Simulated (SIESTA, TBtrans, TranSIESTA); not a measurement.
# Transport through point contact of two Cu(111) tips, apexes (Cu and Cu) 2.57 Å apart as built, 3 x 3 cell (relaxed at zero bias, lead layers held), part 3 of 4

The experiment to be met: in break junctions of the monovalent metals, Cu among them, the last plateau before tunnelling lies close to 1 G0 and is taken as a one-atom contact (Quantum properties of atomic-sized conductors (review, 2002), arXiv cond-mat/0208239). A study of how the conductance of point contact of two Cu(111) tips, apexes (Cu and Cu) 2.57 Å apart as built, 3 x 3 cell (relaxed at zero bias, lead layers held) changes with the level of theory. The current runs along the third cell vector; the first and last atoms are layers of the leads.

SIESTA 5.4.2, TBtrans 5.4.2 and TranSIESTA 5.4.2; PBE, numerical atomic orbitals (SZP), PseudoDojo norm-conserving files converted to PSML; other levels are named step by step (the session's first sound run).

So far, transmission at the Fermi level: step 5 (transmission at zero bias, case PBE, SZP, periodic) 0.891; step 7 (case basis SZ) 0.734. Also open channels of the lead: step 5 7.31.

In doubt: a PseudoDojo file used here is known to give poor structures and forces (steps 9, 12, 13), which bears on pressures, cells, forces and phonons.

### 9. T(E) at 0 V, case basis DZP

This step: PBE, numerical atomic orbitals (DZP), PseudoDojo norm-conserving files converted to PSML; Hamiltonian of the periodic cell between leads' self-energies (TBtrans 5.4.2).

Contents of TBT.fdf:

```
TS.Voltage 0 eV
TBT.HS DEV.TSHS
%block TBT.k
  4 0 0 0.0
  0 4 0 0.0
  0 0 1 0.0
%endblock TBT.k
%block TBT.Contour.line
  from -1.02 eV to 1.02 eV
  delta 0.04 eV
  method mid-rule
%endblock TBT.Contour.line
TBT.T.Bulk true
TBT.DOS.Gf true
TBT.T.Eig 5
TBT.Elecs.Eta 0.0001 eV
%include DEV.fdf
```

On the command line:

```console
$ OMP_NUM_THREADS=1 mpirun -n 8 tbtrans TBT.fdf > dzp.tbt0.out
```

Output:

```text
[set-up: chosen lines alone; mixer, timer, moment and ruler lines and repeats of a warning are left out throughout]
                           *  WELCOME TO TBtrans  *
reinit: Reading from file TBT.fdf
reinit: System Label: DEV
tbt: Number of transport k-points = 10
tbt: Electronic temperature (reference)             =  300.0000 K
tbt: No applied bias
tbt:           >> Electrodes <<
tbt: >> Left
tbt:   Chemical shift                               =    0.000000 eV
tbt:   Electronic temperature                       =  300.000000 K
[...]
tbt:   Electronic temperature                       =  300.000000 K
tbt:   Electrode self-energy imaginary Eta          =  0.1000E-03 eV
ts:              >> TBtrans contour <<
 Left principal cell is perfect!
 Right principal cell is perfect!
Region (17): [A]-device
  [ 28 -- 44 ]
  [ 1 -- 27 ]
  [ 28 -- 32 ]
  [ 45 -- 71 ]
  [ 32 -- 44 ]
Region (2): [TRI] device region
tbt: [memory] sum of electrode and sparse: 55.759 MB
tbt: Estimated file size of DEV.TBT.nc: 2.653 MB
[...]
Currents (ensure entire Fermi function window):
Left -> Right, V [V] / I [A]:  0.00000     V /  0.00000     A
Left -> Right, V [V] / P [W]:  0.00000     V /  0.00000     W
```

Wall time 25 min (8 MPI ranks of Arm Neoverse N1, shared host); peak memory 1.3 GiB.

One spin. The transmission by energy, zero at the Fermi level:

```tsv
energy (eV)	transmission
-1.000	0.609
-0.840	0.661
-0.680	0.651
-0.520	0.768
-0.400	0.797
-0.240	0.854
-0.160	0.869
-0.080	0.783
-0.040	0.901
0.000	0.816
0.080	0.731
0.240	0.717
0.400	0.739
0.520	0.764
0.680	0.803
0.840	0.839
1.000	0.824
```

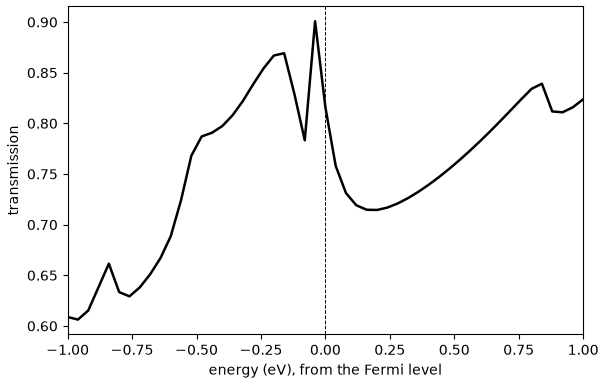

Transmission, plotted against energy.

The conductance is 0.811 G0, 5.2 % under that of the case PBE, SZP, periodic. At the Fermi level one eigenchannel carries it, with T = 0.81 (means over the transverse mesh).

### 10. The junction at zero bias, case functional LDA

This step: LDA, numerical atomic orbitals (SZP), PseudoDojo norm-conserving files converted to PSML; periodic run of the junction (SIESTA 5.4.2).

Changed here: functional LDA. The functional moves the levels of the channel against the Fermi level. The electrode was run again at this level first.

Contents of DEV.fdf:

```
SystemLabel DEV
NumberOfAtoms 71
NumberOfSpecies 1
%block ChemicalSpeciesLabel
  1 29 Cu
%endblock ChemicalSpeciesLabel
LatticeConstant 1.0 Ang
%block LatticeVectors
  7.721606 0.000000 0.000000
  3.860803 6.687107 0.000000
  0.000000 0.000000 23.375394
%endblock LatticeVectors
AtomicCoordinatesFormat Ang
%block AtomicCoordinatesAndAtomicSpecies
  0.000000 0.000000 1.050777 1
  1.286934 2.229036 1.050777 1
  2.573869 4.458071 1.050777 1
  2.573869 0.000000 1.050777 1
  3.860803 2.229036 1.050777 1
  5.147737 4.458071 1.050777 1
  5.147737 0.000000 1.050777 1
  6.434672 2.229036 1.050777 1
  7.721606 4.458071 1.050777 1
  1.286934 0.743012 3.152332 1
  2.573869 2.972048 3.152332 1
  3.860803 5.201083 3.152332 1
  3.860803 0.743012 3.152332 1
  5.147737 2.972048 3.152332 1
  6.434672 5.201083 3.152332 1
  6.434672 0.743012 3.152332 1
  7.721606 2.972048 3.152332 1
  9.008540 5.201083 3.152332 1
  2.573869 1.486024 5.253887 1
  3.860803 3.715059 5.253887 1
  5.147737 5.944095 5.253887 1
  5.147737 1.486024 5.253887 1
  6.434672 3.715059 5.253887 1
  7.721606 5.944095 5.253887 1
  7.721606 1.486024 5.253887 1
  9.008540 3.715059 5.253887 1
  10.295475 5.944095 5.253887 1
  5.147455 4.395505 7.171002 1
  3.914505 2.260041 7.170773 1
  6.380346 2.260084 7.171004 1
  5.146955 2.971602 9.132464 1
  5.147168 2.971715 12.132852 1
  5.147517 4.392212 14.098501 1
  3.917841 2.261963 14.099086 1
  6.377526 2.261702 14.098500 1
  2.573869 1.486024 16.019952 1
  3.860803 3.715059 16.019952 1
  5.147737 5.944095 16.019952 1
  5.147737 1.486024 16.019952 1
  6.434672 3.715059 16.019952 1
  7.721606 5.944095 16.019952 1
  7.721606 1.486024 16.019952 1
  9.008540 3.715059 16.019952 1
  10.295475 5.944095 16.019952 1
  0.000000 0.000000 18.121507 1
  1.286934 2.229036 18.121507 1
  2.573869 4.458071 18.121507 1
  2.573869 0.000000 18.121507 1
  3.860803 2.229036 18.121507 1
  5.147737 4.458071 18.121507 1
  5.147737 0.000000 18.121507 1
  6.434672 2.229036 18.121507 1
  7.721606 4.458071 18.121507 1
  1.286934 0.743012 20.223062 1
  2.573869 2.972048 20.223062 1
  3.860803 5.201083 20.223062 1
  3.860803 0.743012 20.223062 1
  5.147737 2.972048 20.223062 1
  6.434672 5.201083 20.223062 1
  6.434672 0.743012 20.223062 1
  7.721606 2.972048 20.223062 1
  9.008540 5.201083 20.223062 1
  2.573869 1.486024 22.324617 1
  3.860803 3.715059 22.324617 1
  5.147737 5.944095 22.324617 1
  5.147737 1.486024 22.324617 1
  6.434672 3.715059 22.324617 1
  7.721606 5.944095 22.324617 1
  7.721606 1.486024 22.324617 1
  9.008540 3.715059 22.324617 1
  10.295475 5.944095 22.324617 1
%endblock AtomicCoordinatesAndAtomicSpecies
XC.Functional LDA
XC.Authors PW92
PAO.BasisSize SZP
PAO.EnergyShift 0.01 Ry
PAO.SplitNorm 0.15
Mesh.Cutoff 300 Ry
ElectronicTemperature 300 K
Spin non-polarized
MaxSCFIterations 200
SCF.MustConverge true
SCF.DM.Tolerance 0.0001
SCF.H.Tolerance 0.001 eV
SCF.Mixer.Method Pulay
SCF.Mixer.Weight 0.05
SCF.Mixer.History 10
WriteMullikenPop 1
%block kgrid.MonkhorstPack
  4 0 0 0.0
  0 4 0 0.0
  0 0 2 0.0
%endblock kgrid.MonkhorstPack
%block TS.Elecs
  Left
  Right
%endblock TS.Elecs
%block TS.Elec.Left
  HS ELEC.TSHS
  chemical-potential Left
  semi-inf-direction -A3
  electrode-position 1
  bulk false
  Eta 0.0001 eV
  Out-of-core true
  tbt.Out-of-core false
%endblock TS.Elec.Left
%block TS.Elec.Right
  HS ELEC.TSHS
  chemical-potential Right
  semi-inf-direction +A3
  electrode-position end -1
  bulk false
  Eta 0.0001 eV
  Out-of-core true
  tbt.Out-of-core false
%endblock TS.Elec.Right
%block TS.ChemPots
  Left
  Right
%endblock TS.ChemPots
%block TS.ChemPot.Left
  mu V/2
  contour.eq
    begin
      C-Left
      T-Left
    end
%endblock TS.ChemPot.Left
%block TS.Contour.C-Left
  part circle
  from -130.0 eV + V/2 to -10 kT + V/2
  points 40
  method g-legendre
%endblock TS.Contour.C-Left
%block TS.Contour.T-Left
  part tail
  from prev to inf
  points 10
  method g-fermi
%endblock TS.Contour.T-Left
%block TS.ChemPot.Right
  mu -V/2
  contour.eq
    begin
      C-Right
      T-Right
    end
%endblock TS.ChemPot.Right
%block TS.Contour.C-Right
  part circle
  from -130.0 eV - V/2 to -10 kT - V/2
  points 40
  method g-legendre
%endblock TS.Contour.C-Right
%block TS.Contour.T-Right
  part tail
  from prev to inf
  points 10
  method g-fermi
%endblock TS.Contour.T-Right
TS.Elecs.Neglect.Principal true
TS.Contours.Eq.Pole 2.5 eV
%block TS.Contours.nEq
  neq
%endblock TS.Contours.nEq
%block TS.Contour.nEq.neq
  part line
  from -|V|/2 - 5 kT to |V|/2 + 5 kT
  delta 0.02 eV
  method mid-rule
%endblock TS.Contour.nEq.neq
SaveElectrostaticPotential true
DM.UseSaveDM true
SolutionMethod diagon
TS.HS.Save true
```

On the command line:

```console
$ OMP_NUM_THREADS=1 mpirun -n 8 siesta DEV.fdf > lda.scf0.out
```

Output:

```text
[...]
initatomlists: Number of atoms, orbitals, and projectors:     71   923  1278
siesta: k-grid: Number of k-points = 23
Attempting to read DM from file... Failed...
InitMesh: MESH = 72 x 72 x 250 = 1296000
[...]
iscf     Eharris(eV)        E_KS(eV)     FreeEng(eV)     dDmax    Ef(eV) dHmax(eV)
[...]
scf:   24  -365902.151321  -365902.151317  -365902.202841  0.000081 -2.263945  0.001706
   scf:   25  -365902.151316  -365902.151317  -365902.202842  0.000023 -2.263971  0.001413
   scf:   26  -365902.151316  -365902.151316  -365902.202843  0.000012 -2.264043  0.001126
   scf:   27  -365902.151308  -365902.151312  -365902.202844  0.000037 -2.264180  0.000607
[...]
SCF Convergence by DM+H criterion
max |DM_out - DM_in|         :     0.0000366649
max |H_out - H_in|      (eV) :     0.0006072028
SCF cycle converged after 27 iterations
siesta:         Total = -365902.151312
siesta:         Fermi =      -2.264180
dhscf: Vacuum level (max, mean) =    2.088568    1.759905 eV
Job completed
```

The job ended after 14 min (8 MPI ranks; peak memory 1.8 GiB).

The largest force on an atom between the electrode layers is 0.81 eV/Å; atoms there that the relaxation held count too.

### 11. T(E) at 0 V, case functional LDA

This step: LDA, numerical atomic orbitals (SZP), PseudoDojo norm-conserving files converted to PSML; Hamiltonian of the periodic cell between leads' self-energies (TBtrans 5.4.2).

TBT.fdf is that of step 9.

On the command line:

```console
$ OMP_NUM_THREADS=1 mpirun -n 8 tbtrans TBT.fdf > lda.tbt0.out
```

Output:

```text
[set-up: chosen lines alone; mixer, timer, moment and ruler lines and repeats of a warning are left out throughout]
                           *  WELCOME TO TBtrans  *
reinit: Reading from file TBT.fdf
reinit: System Label: DEV
tbt: Number of transport k-points = 10
tbt: Electronic temperature (reference)             =  300.0000 K
tbt: No applied bias
tbt:           >> Electrodes <<
tbt: >> Left
tbt:   Chemical shift                               =    0.000000 eV
tbt:   Electronic temperature                       =  300.000000 K
[...]
tbt:   Electronic temperature                       =  300.000000 K
tbt:   Electrode self-energy imaginary Eta          =  0.1000E-03 eV
ts:              >> TBtrans contour <<
 Left principal cell is perfect!
 Right principal cell is perfect!
Region (17): [A]-device
  [ 28 -- 44 ]
  [ 1 -- 27 ]
  [ 28 -- 32 ]
  [ 45 -- 71 ]
  [ 32 -- 44 ]
Region (2): [TRI] device region
tbt: [memory] sum of electrode and sparse: 30.477 MB
tbt: Estimated file size of DEV.TBT.nc: 1.822 MB
[...]
Currents (ensure entire Fermi function window):
Left -> Right, V [V] / I [A]:  0.00000     V /  0.00000     A
Left -> Right, V [V] / P [W]:  0.00000     V /  0.00000     W
```

The job ended after 8.5 min (8 MPI ranks; peak memory 0.81 GiB).

One spin. The transmission by energy, zero at the Fermi level:

```tsv
energy (eV)	transmission
-1.000	0.530
-0.880	0.564
-0.760	0.599
-0.640	0.618
-0.520	0.665
-0.400	0.776
-0.280	0.803
-0.160	0.861
-0.080	0.882
-0.040	0.878
0.000	0.792
0.040	0.878
0.160	0.714
0.280	0.707
0.400	0.725
0.520	0.751
0.640	0.782
0.760	0.816
0.880	0.850
0.920	0.855
1.000	0.832
```

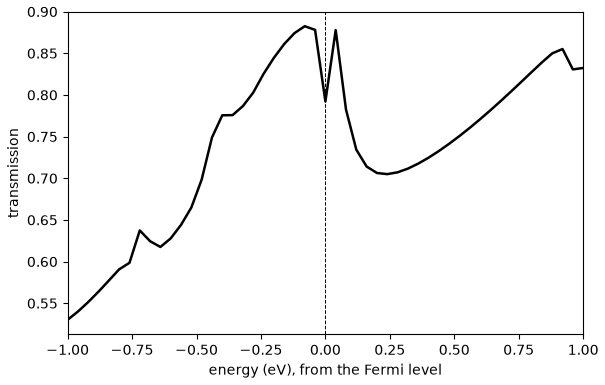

Transmission against energy.

The conductance is 0.837 G0, 2.2 % under that of the case PBE, SZP, periodic. At the Fermi level one eigenchannel carries it, with T = 0.78 (means over the transverse mesh).

### 12. Transmission at zero bias, case transverse k mesh 1×1

This step: PBE, numerical atomic orbitals (SZP), PseudoDojo norm-conserving files converted to PSML; Hamiltonian of the periodic cell between leads' self-energies (TBtrans 5.4.2).

Changed here: transverse k mesh 1×1. Tunnelling and scattering vary across the zone, so the transverse mesh is tested.

TBT.fdf: that of step 11 with these lines changed.

```diff
@@ -3,4 +3,4 @@
 %block TBT.k
-  4 0 0 0.0
-  0 4 0 0.0
+  1 0 0 0.0
+  0 1 0 0.0
   0 0 1 0.0
```

On the command line:

```console
$ OMP_NUM_THREADS=1 mpirun -n 8 tbtrans TBT.fdf > gamma.tbt0.out
```

Output:

```text
[set-up: chosen lines alone; mixer, timer, moment and ruler lines and repeats of a warning are left out throughout]
                           *  WELCOME TO TBtrans  *
reinit: Reading from file TBT.fdf
reinit: System Label: DEV
tbt: Number of transport k-points = 1
tbt: Electronic temperature (reference)             =  300.0000 K
tbt: No applied bias
tbt:           >> Electrodes <<
tbt: >> Left
tbt:   Chemical shift                               =    0.000000 eV
tbt:   Electronic temperature                       =  300.000000 K
[...]
tbt:   Electronic temperature                       =  300.000000 K
tbt:   Electrode self-energy imaginary Eta          =  0.1000E-03 eV
ts:              >> TBtrans contour <<
 Left principal cell is perfect!
 Right principal cell is perfect!
Region (17): [A]-device
  [ 28 -- 44 ]
  [ 1 -- 27 ]
  [ 28 -- 32 ]
  [ 45 -- 71 ]
  [ 32 -- 44 ]
Region (2): [TRI] device region
tbt: [memory] sum of electrode and sparse: 30.931 MB
tbt: Estimated file size of DEV.TBT.nc: 195.844 kB
[...]
Currents (ensure entire Fermi function window):
Left -> Right, V [V] / I [A]:  0.00000     V /  0.00000     A
Left -> Right, V [V] / P [W]:  0.00000     V /  0.00000     W
```

It took 53 s on 8 MPI ranks; peak memory 0.82 GiB.

One spin. Table of transmission by energy, zero at the Fermi level:

```tsv
energy (eV)	transmission
-1.000	0.597
-0.800	0.601
-0.760	0.898
-0.600	0.0831
-0.440	0.954
-0.400	0.879
-0.200	0.286
0.000	0.242
0.200	0.260
0.400	0.311
0.600	0.398
0.800	0.533
1.000	0.723
```

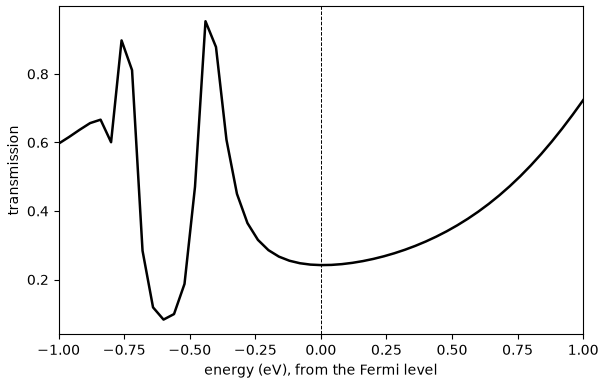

Transmission against energy.

The conductance is 0.244 G0, 0.28 times that of the case PBE, SZP, periodic. The largest eigenchannels at the Fermi level pass 0.23, 0.0044 and 0.0043.

### 13. The junction at zero bias

This step: PBE, numerical atomic orbitals (SZP), PseudoDojo norm-conserving files converted to PSML; open system by non-equilibrium Green functions (TranSIESTA 5.4.2).

Changed here: open boundaries. A periodic run needs no contour and no self-energies in its cycle; at zero bias it agrees with the open one where the leads screen well.

DEV.fdf: that of step 10 with these lines changed.

```diff
@@ -86,4 +86,4 @@
 %endblock AtomicCoordinatesAndAtomicSpecies
-XC.Functional LDA
-XC.Authors PW92
+XC.Functional GGA
+XC.Authors PBE
 PAO.BasisSize SZP
@@ -96,4 +96,6 @@
 SCF.MustConverge true
-SCF.DM.Tolerance 0.0001
-SCF.H.Tolerance 0.001 eV
+SCF.DM.Tolerance 0.002
+SCF.H.Tolerance 0.03 eV
+TS.SCF.DM.Tolerance 0.0001
+TS.SCF.H.Tolerance 2.205e-04 Ry
 SCF.Mixer.Method Pulay
@@ -188,3 +190,5 @@
 DM.UseSaveDM true
-SolutionMethod diagon
-TS.HS.Save true
+SolutionMethod transiesta
+TS.Voltage 0 eV
+TS.SCF.dQ.Converge false
+TS.Contours.nEq.Eta 0.005 eV
```

On the command line:

```console
$ OMP_NUM_THREADS=1 mpirun -n 8 siesta DEV.fdf > open.scf0.out
```

Output:

```text
[...]
initatomlists: Number of atoms, orbitals, and projectors:     71   923  1278
siesta: k-grid: Number of k-points = 23
ts: Voltage                                         =    0.0000 Volts
Attempting to read DM, EDM from TSDE file... Failed...
Attempting to read DM from file... Failed...
InitMesh: MESH = 72 x 72 x 250 = 1296000
[...]
iscf     Eharris(eV)        E_KS(eV)     FreeEng(eV)     dDmax    Ef(eV) dHmax(eV)
[...]
ts-scf:    8  -366233.189636  -366233.775433  -366233.775433  0.004710 -2.781457  0.137665
ts-q:   319.665   511.753     1.633   511.097     3.121  0.152E+01
ts-scf:    9  -366234.181453  -366233.966170  -366233.966170  0.001747 -2.781457  0.150157
ts-q:   319.676   511.757     1.633   511.078     3.120  0.152E+01
ts-scf:   10  -366234.062761  -366234.017737  -366234.017737  0.001139 -2.781457  0.063002
ts-q:   319.606   511.709     1.631   511.034     3.121  0.135E+01
ts-scf:   11  -366232.770987  -366233.482586  -366233.482586  0.003062 -2.781457  0.060635
[...]
Total charge                  [Q]  :   1349.92083
Excess charge                [dQ]  :  9.20828E-01
siesta:         Total = -366201.907704
siesta:         Fermi =      -2.781457
dhscf: Vacuum level (max, mean) =    0.881046    0.486367 eV
Job completed
```

It took 24 min on 8 MPI ranks; peak memory 2.1 GiB.

The run finished with changed settings (negf = true); it serves as a test.

The cycle met its tolerances with 0.92 electrons too many, so this case is not a sound solution and its transmission is not used. The charge balance is the check that shows it.

(Part 3 of 4 ends here.)

[Logs are printed without paths, hosts, clocks, repeated set-up lines and the standing remarks that a program may print on its own settings, such as how far it seeks lower states.]

[Hosts, paths, dates, database ids (printed as entryN), source tags and the programs' standing remarks are cut or masked in the printed files.]

[The hand estimate by Mott's formula is printed only where it lies within 25 % of the full integral.]
